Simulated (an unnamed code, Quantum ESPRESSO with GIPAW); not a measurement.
# 1H and 17O NMR of Zn(OH)2 (Wulfingite (deuterated)), calculated, part 2 of 2

The task is to compute NMR shifts of Zn(OH)2 (Wulfingite (deuterated)) site by site and to simulate its spectra.

Quantum ESPRESSO with GIPAW; PBEsol.

So far. Step 3 (GIPAW: job nmr): In this run the largest span is that of Zn (site symmetry 1), with principal values 1456, 1460 and 1523 ppm. On O(1) the most shielded direction lies 6° off its short bond to H. On O(2) the most shielded direction lies 7° off its short bond to H.

## (4) Field gradients

Level of this step: DFT, PBEsol, plane-wave PAW, default files, scalar-relativistic, field gradients (unnamed code).

2H, 17O and 67Zn have a quadrupole moment, which couples to the field gradient and broadens the lines. The gradient is a property of the ground-state density and needs no response; it is taken from a second code that counts the whole PAW charge. C_Q = eQV_zz/h, with Q = 0.00285783 barn for 2H, -0.02558 barn for 17O, 0.122 barn for 67Zn.

This step: DFT, PBEsol, plane-wave PAW, default files (PAW set soft_2), scalar-relativistic, field gradients (unnamed code), on the same atoms.

Contents of input.yaml:

```yaml
crystal:
  lattice:
    - [4.90855, 0.0, 0.0]
    - [0.0, 5.14641, 0.0]
    - [0.0, 0.0, 8.488]
  atoms:
    - { symbol: Zn, position: [0.927188767, 0.1457745642, 0.8763115458] }
    - { symbol: Zn, position: [0.572811233, 0.8542254358, 0.3763115458] }
    - { symbol: Zn, position: [0.427188767, 0.3542254358, 0.1236884542] }
    - { symbol: Zn, position: [0.072811233, 0.6457745642, 0.6236884542] }
    - { symbol: O, position: [0.8210469951, 0.8172168346, 0.7745299305] }
    - { symbol: O, position: [0.6789530049, 0.1827831654, 0.2745299305] }
    - { symbol: O, position: [0.3210469951, 0.6827831654, 0.2254700695] }
    - { symbol: O, position: [0.1789530049, 0.3172168346, 0.7254700695] }
    - { symbol: O, position: [0.883008786, 0.6171621288, 0.4188702817] }
    - { symbol: O, position: [0.616991214, 0.3828378712, 0.9188702817] }
    - { symbol: O, position: [0.383008786, 0.8828378712, 0.5811297183] }
    - { symbol: O, position: [0.116991214, 0.1171621288, 0.0811297183] }
    - { symbol: H, position: [0.7507842567, 0.3235836647, 0.3456444525] }
    - { symbol: H, position: [0.7492157433, 0.6764163353, 0.8456444525] }
    - { symbol: H, position: [0.2507842567, 0.1764163353, 0.6543555475] }
    - { symbol: H, position: [0.2492157433, 0.8235836647, 0.1543555475] }
    - { symbol: H, position: [0.5345806265, 0.858175672, 0.6601853702] }
    - { symbol: H, position: [0.9654193735, 0.141824328, 0.1601853702] }
    - { symbol: H, position: [0.0345806265, 0.641824328, 0.3398146298] }
    - { symbol: H, position: [0.4654193735, 0.358175672, 0.8398146298] }
kpoints:
  mp_grid: { grid: [5, 5, 3] }
scf:
  occupations: { method: fixed }
hamiltonian:
  xc: pbesol
  pseudopotentials: { kind: paw, frozen_core: stored }
output:
  forces: false
  stress: false
  efg:
    quadrupole_moments_barn: { Zn: 0.122, O: -0.02558, H: 0.00285783 }
```

On the command line:

```bash
$ dft run input.yaml --threads 4 --pin off --max-ram 16384MiB --backend cpu --events-out ev --progress --plain --runs-dir out
```

The log of the run:

```text
[... set-up, SCF cycles and energies left out ...]
--- PAW observables at the nuclei: V_zz in 10²¹ V/m², potentials from the cell's mean, atoms counted from 1 ---
  atom   1  Zn V_zz =    -1.447263   η = 0.3352   by run symmetry: allowed   C_q = -4.2693 MHz
  atom   2  Zn V_zz =    -1.447263   η = 0.3352   by run symmetry: allowed   C_q = -4.2693 MHz
  atom   3  Zn V_zz =    -1.447263   η = 0.3352   by run symmetry: allowed   C_q = -4.2693 MHz
  atom   4  Zn V_zz =    -1.447263   η = 0.3352   by run symmetry: allowed   C_q = -4.2693 MHz
  atom   5  O  V_zz =    +7.926460   η = 0.9303   by run symmetry: allowed   C_q = -4.9027 MHz
  atom   6  O  V_zz =    +7.926460   η = 0.9303   by run symmetry: allowed   C_q = -4.9027 MHz
  atom   7  O  V_zz =    +7.926460   η = 0.9303   by run symmetry: allowed   C_q = -4.9027 MHz
  atom   8  O  V_zz =    +7.926460   η = 0.9303   by run symmetry: allowed   C_q = -4.9027 MHz
  atom   9  O  V_zz =    +7.233336   η = 0.9597   by run symmetry: allowed   C_q = -4.4740 MHz
  atom  10  O  V_zz =    +7.233336   η = 0.9597   by run symmetry: allowed   C_q = -4.4740 MHz
  atom  11  O  V_zz =    +7.233336   η = 0.9597   by run symmetry: allowed   C_q = -4.4740 MHz
  atom  12  O  V_zz =    +7.233336   η = 0.9597   by run symmetry: allowed   C_q = -4.4740 MHz
  atom  13  H  V_zz =    +2.834085   η = 0.0441   by run symmetry: allowed   C_q = +0.1958 MHz
  atom  14  H  V_zz =    +2.834085   η = 0.0441   by run symmetry: allowed   C_q = +0.1958 MHz
  atom  15  H  V_zz =    +2.834085   η = 0.0441   by run symmetry: allowed   C_q = +0.1958 MHz
  atom  16  H  V_zz =    +2.834085   η = 0.0441   by run symmetry: allowed   C_q = +0.1958 MHz
  atom  17  H  V_zz =    +2.729639   η = 0.0514   by run symmetry: allowed   C_q = +0.1886 MHz
  atom  18  H  V_zz =    +2.729639   η = 0.0514   by run symmetry: allowed   C_q = +0.1886 MHz
  atom  19  H  V_zz =    +2.729639   η = 0.0514   by run symmetry: allowed   C_q = +0.1886 MHz
  atom  20  H  V_zz =    +2.729639   η = 0.0514   by run symmetry: allowed   C_q = +0.1886 MHz
[the lines on potentials at the nuclei are left out]
```

Wall time 8.6 s (4 threads of Arm Neoverse V1, shared host); peak memory 0.68 GiB.

Among nuclei of half-integer spin the second-order effect is largest for 67Zn on Zn (spin 5/2, C_Q -4.27 MHz): at 9.4 T it moves the centre of gravity of the MAS line by -180 ppm from δ_iso, and by a quarter of that at twice the field, by δ_Q = −(3/40)(C_Q/ν0)²(1 + η²/3)[I(I+1) − 3/4]/[I²(2I−1)²] × 10⁶ ppm with ν0 = 25.1 MHz.

## (5) Sites, surroundings and shifts

A shielding is counted from the bare nucleus and a shift from a reference compound, with the opposite sign. A fitted line does better than one reference, as its slope takes up part of the functional's error. For ¹H and ⁷Li, with little paramagnetic shielding, slope and scatter come mostly from geometry, vibration and the shape term.

Reference lines, from the same functional and files: 1H: δ = (29.71 − σ) / 1.204, zero at TMS, fitted to 11 measured values, from Ca(BH4)2, Ca(OH)2, CsH2PO4, LiBH4, LiH, MgH2, NaH, NaOH and NH4H2PO4, with a scatter of 0.61 ppm r.m.s., with σ taken with the shape term of a sphere (7.8 ppm here). Kinds of site that fitted badly were split off after the misses were seen, so the scatter is that of the points kept.

Covalently bonded atoms count as neighbours within 1.18 times the sum of their radii. Otherwise a cation's neighbours lie within 1.2 times its shortest bond (1.3 for large cations, each anion's radius taken off where they differ), and an anion's are the cations that count it.

| site | atom no. | atoms in cell | surroundings | bonds (Å) | δ_iso (ppm) | C_Q (MHz) | η_Q |
| --- | --- | --- | --- | --- | --- | --- | --- |
| Zn | 1 | 4 | ZnO4 | 1.97 to 1.99 | - | -4.27 | 0.34 |
| O(1) | 5 | 4 | hydroxyl, 120°; 3 neighbours | 1.01 to 1.99 | - | -4.90 | 0.93 |
| O(2) | 9 | 4 | hydroxyl, 118°; 3 neighbours | 1.01 to 1.98 | - | -4.47 | 0.96 |
| H(1) | 13 | 4 | bound to O, H bond to O at 1.76 Å | 1.007 | 6.01 | 0.196 | 0.04 |
| H(2) | 17 | 4 | bound to O, H bond to O at 1.72 Å | 1.010 | 6.18 | 0.189 | 0.05 |

The 2 O sites spread over 3.1 ppm in shielding, from O(2) (least shielded) to O(1). The 2 H sites spread over 0.21 ppm in shielding, from H(2) (least shielded) to H(1).

Simulated spectrum, 1H MAS at 40 kHz, 9.4 T (400.2 MHz), lines broadened by 0.5 ppm; rigid lattice, with dipolar and J couplings left out: a single narrow line at 6.09 ppm.

At this broadening the 2 sites give 1 resolved isotropic line.

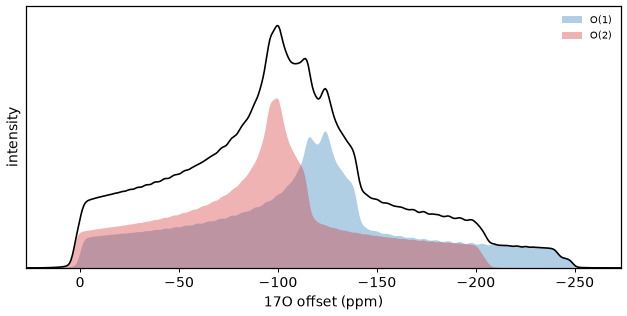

Simulated spectrum: 17O fast MAS, 7.05 T (40.7 MHz), central transition to second order, lines broadened by 3.6 ppm; the axis counts ppm from the isotropic position of O(1), as −Δσ; rigid lattice, with dipolar and J couplings and satellite transitions left out. Most prominent maxima (ppm: height): -100: 1.00, -124: 0.74.

## (6) What came out

| Quantity | Value |
| --- | --- |
| 1H shift | 6.18, 6.01 ppm |
| 2H size of C_Q | 0.189, 0.196 MHz |
| 17O shielding without shape term | 256.3, 259.4 ppm |
| 17O size of C_Q | 4.47, 4.90 MHz |
| 67Zn shielding without shape term | 1480 ppm |
| 67Zn size of C_Q | 4.27 MHz |

In words: 1H has 2 sites, in the ratio 1:1: H(2) (bound to O, H bond to O at 1.72 Å) at a shift of 6.18 and H(1) (bound to O, H bond to O at 1.76 Å) at a shift of 6.01 ppm. The closest two lie 0.17 ppm apart, less than the scatter of the reference line; errors within one crystal cancel in part, but their order is not certain. No sound run at another cutoff or mesh is at hand, so convergence rests on the f-sum rule and on experience with these files. Hydrogen's values are less sure: spans of ¹H carry errors of some ppm on PAW files, the bulk susceptibility matters on its narrow scale, and it is treated as a fixed classical nucleus at 0 K. In PBE checks against another PAW code, field gradients made this way came out (cores as stored) 4 to 9 % larger on O (three silicas and corundum) and 6 % smaller on Al (corundum alone). This build of gipaw.x prints that it is not audited and that its numbers are no references by themselves. It also reports spline_ps as false although the input sets it; why was not traced. The field gradients use PAW files made for PBE.

[Banner, clock, file and message-heading lines were taken out of the pw.x and gipaw.x logs.]

[Logs are printed without paths, hosts, clocks, repeated set-up lines and the standing remarks that a program may print on its own settings, such as how far it seeks lower states.]

[Hosts, paths, dates, database ids (printed as entryN), source tags and the programs' standing remarks are cut or masked in the printed files.]

[Where no reference line passes its bar on scatter, no shift is given, so a measured shift of this compound may stand uncompared.]

[This study's Quantum ESPRESSO runs used a patched development version (8.0dev).]
